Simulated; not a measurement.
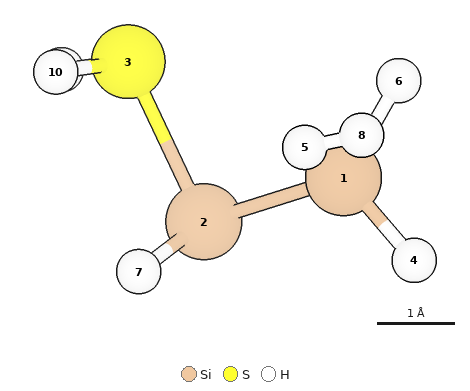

*The structure (ball-and-stick view, seen at a tilt; atoms are numbered from 1 in the order of the input).*

Single-point calculation, with input and output: Si2H7S (charge +1)

The run: single-point calculation of Si2H7S, charge +1. Method and program: RKS wB97M-V/def2-TZVPP.

The geometry comes from this level: PBE0-D4/def2-TZVP.

## Input
```yaml
crystal:
  periodic: [false, false, false]
  atoms:
    - {symbol: Si, position_ang: [-1.493571, 0.565357, -0.304316]}
    - {symbol: Si, position_ang: [-0.040347, -1.156027, 0.149965]}
    - {symbol: S, position_ang: [1.460494, 0.172505, 1.332401]}
    - {symbol: H, position_ang: [-2.609467, 0.285743, -1.235055]}
    - {symbol: H, position_ang: [-0.664826, 1.918194, -1.520887]}
    - {symbol: H, position_ang: [-1.893832, 1.544820, 0.732512]}
    - {symbol: H, position_ang: [0.745574, -1.197781, -1.124918]}
    - {symbol: H, position_ang: [-1.326022, 2.314770, -1.457854]}
    - {symbol: H, position_ang: [2.147099, -0.793595, 1.977493]}
    - {symbol: H, position_ang: [2.458998, 0.417412, 0.459387]}
basis:
  gaussian: {orbitals: def2-TZVPP}
total_charge: 1
hamiltonian: {xc: {name: wB97M-V}}
```

Command:
```bash
dft run in.yaml --threads 2 --pin off --events-out ev --progress --plain --max-ram 4352MiB
```

## Log
```
Functional definition: wB97M-V
  name "wB97M-V"
  cite "Mardirossian & Head-Gordon, J. Chem. Phys. 144, 214110 (2016) doi:10.1063/1.4952647"
  cite "Becke, J. Chem. Phys. 107, 8554 (1997) doi:10.1063/1.475007"
  cite "Vydrov & Van Voorhis, J. Chem. Phys. 133, 244103 (2010) doi:10.1063/1.3521275"
  # Of w^i u^j: cxij and so on, Table III.
  parameter omega = 0.3/bohr
  parameter cx = 0.15
  parameter cx01 = 1.007
  parameter cx10 = 0.259
  parameter css00 = 0.443
  parameter css04 = -1.437
  parameter css10 = -4.535
  parameter css20 = -3.390
  parameter css43 = 4.278
  parameter cos00 = 1.000
  parameter cos10 = 1.358
  parameter cos20 = 2.924
  parameter cos21 = -8.812
  parameter cos60 = -1.390
  parameter cos61 = 9.142
  parameter b = 6.0
  parameter c = 0.01
  gx(w, u) = 1 - cx + cx01*u + cx10*w
  gss(w, u) = css00 + css04*u^4 + css10*w + css20*w^2 + css43*w^4*u^3
  gos(w, u) = cos00 + cos10*w + (cos20 + cos21*u)*w^2 + (cos60 + cos61*u)*w^6
  exchange = spin_sum(e_x_unif_sr(omega)*gx(b97_w, b97_u_x)) + cx*exact_x_sr(omega) + exact_x_lr(omega)
  correlation = spin_sum(e_c_pw_mod_same_spin*gss(b97_w, b97_u_same))
      + integral(e_c_pw_mod_opposite_spin*gos(b97_w_opposite, b97_u_opposite)) + vv10(b, c)
1286 factors; their error is unknown
296 factors; integrals over basis functions are off by at most 1.9e-5 eV
mean field evaluation 1: about -26692.5001 eV, gradient 1.7e1 eV
mean field evaluation 2: about -26693.3167 eV, gradient 9.7e0 eV
mean field evaluation 4: about -26693.5228 eV, gradient 4.8e-1 eV
mean field evaluation 8: about -26693.5387 eV, gradient 2.4e-1 eV
mean field evaluation 16: about -26693.5388 eV, gradient 3.6e-5 eV
mean field -26693.53881774 eV, -980.9694580216 hartree, gradient 3.6e-5 eV, S^2 0.000000; 0 other end points of the search recorded, 0 dependent functions left out
reference -26693.53887251 eV, -980.9694600344 hartree; 25, 25 occupied and 199, 199 virtual orbitals, 1286 factors
Total energy: -26693.53887251 eV, -980.9694600344 hartree
```

## Key numbers

- outcome: converged
- total energy: −26693.5389 eV
- SCF solution under orbital rotations: stable
- hardware: 2 threads of Arm Neoverse V1, 23 GiB of memory available, shared host
- wall time: 12 s (CPU time 23 s)
- peak memory: 0.55 GiB
